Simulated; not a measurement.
# Magnetic state of Li2MnBr4 from several starts

Wanted: the moments of Li2MnBr4 and the energy of each order that was tried.

Calculated with an electronic-structure code; PBE with U = 4 eV on Mn d; plane-wave spin-polarised DFT, collinear, default PAW files, self-consistent single point.

### 1. Set-up

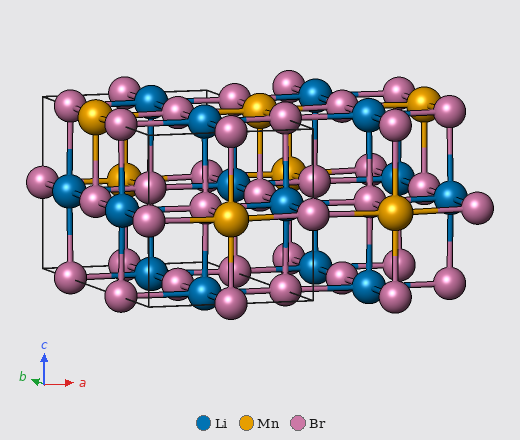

The cell as given, slightly off an axis (lithium blue, manganese orange, bromine pink). 2×1×1 cells are drawn. This picture shows the conventional cell, with its axes. Some periodic images of atoms are drawn too.

### 2. Order 1, typed as ferro +

The first start has every moment pointing the same way.

Input file input.yaml:

```yaml
crystal:
  lattice:
    - [-2.767214, 5.473449, 2.769659]
    - [2.767214, -5.473449, 2.769659]
    - [2.767214, 5.473449, -2.769659]
  atoms:
    - { symbol: Li, position: [0.757182, 0.505602, 0.25158] }
    - { symbol: Li, position: [0.254022, 0.505602, 0.74842] }
    - { symbol: Mn, position: [0.492197, 0.992197, 0.5], spin: 4.5 }
    - { symbol: Br, position: [0.266911, 0.004581, 0.26233] }
    - { symbol: Br, position: [0.742251, 0.004581, 0.73767] }
    - { symbol: Br, position: [0.002878, 0.502878, 0.5] }
    - { symbol: Br, position: [0.501307, 0.501307, 0.0] }
magnetization:
  spin_polarized: true
kpoints:
  mp_grid: { grid: [8, 8, 8] }
hamiltonian:
  xc: pbe
  hubbard:
    sites: [{ species: Mn, l: d, u_eff: 4.0 }]
    projectors: ortho-atomic
scf:
  occupations: { method: fermi_dirac, width: 0.1 }
checkpoint:
  write: ground.run
  compress: false
  write_wavefunctions: false
  write_every: 100000
```

Started as:

```
dft run input.yaml --threads 4 --pin off --max-ram 8192MiB --backend cpu --events-out ev --progress --plain --runs-dir out
```

The runs that follow: start 2: antiferro q=(0,0,1/2) +−; run 3 (antiferro q=(0,1/2,1/2) +−); start 4: antiferro q=(0,1/2,0) +−; start 5: antiferro q=(0,0,1/2) +−; start 6: antiferro q=(0,1/2,1/2) +−; start 7: ferro +; ranking; do the couplings give these energies?. Settings of the main run: cutoff 420 eV, 8×8×8 k-mesh, Fermi-Dirac occupations, smearing width 0.1 eV, start orbitals atoms, PAW set soft 2.

In doubt: couplings from runs with rigid moments are approximate, which bears on exchange couplings and what follows from them.

Q: Predict the net moment a cell in that state.

Of the runs that finished, the antiferromagnetic state from the start «antiferro q=(0,1/2,0) +−» lies lowest, with moments up to 4.50 μB, 8.6 meV a magnetic atom below the next, another antiferromagnetic state. The moments on Mn change by no more than 1 % between the orders, so they keep their size. A coupling run on the lowest state with moments reads a negative rotation (-0.041 meV a cell at q = (-0.50, 0.00, -0.50) of its cell, a point of a coarse mesh), so another order, collinear or not, may lie lower; for orders in the ranking the self-consistent energies outweigh this reading.

```
lowest state found              : antiferromagnetic (started as antiferro q=(0,1/2,0) +−)
net moment a cell in that state : 0 μB
next state                      : antiferromagnetic, 8.64 meV a magnetic atom higher
```

The couplings rank the orders as the self-consistent runs do; the largest miss is 1.32 meV, on an order at 19.3 meV.

Wall times in the study that this comes from, which may hold more runs than are used here (PBE+U, spin-polarised, Li2MnBr4, cutoff 420 eV), all on 4 threads of Intel Xeon Platinum 8559C (Emerald Rapids), shared host:

| run | atoms | k-mesh | runs | wall time |
| --- | --- | --- | --- | --- |
| SCF | 7 | 8×8×8 | 2 | 27 to 30 s each |
| SCF | 14 | 8×8×4 | 2 | 57 to 61 s each |
| SCF | 14 | 8×4×8 | 3 | 57 to 63 s each |
| SCF, exchange couplings and bands, from a saved state | 14 | 8×4×8 | 1 | 5.6 min |

Each time is that of one step. Some steps read the files of earlier runs, which need not all be listed here.

[Logs and program files are shortened in this print: banners, set-up blocks, solver, clock and traceback lines can be left out without a mark of their own.]

[Logs are printed without paths, hosts, clocks, repeated set-up lines and the standing remarks that a program may print on its own settings, such as how far it seeks lower states.]

[Hosts, paths, dates, database ids (printed as entryN), source tags and the programs' standing remarks are cut or masked in the printed files.]

[Where a cell is said to come from a database of computed structures, the database is the Materials Project.]
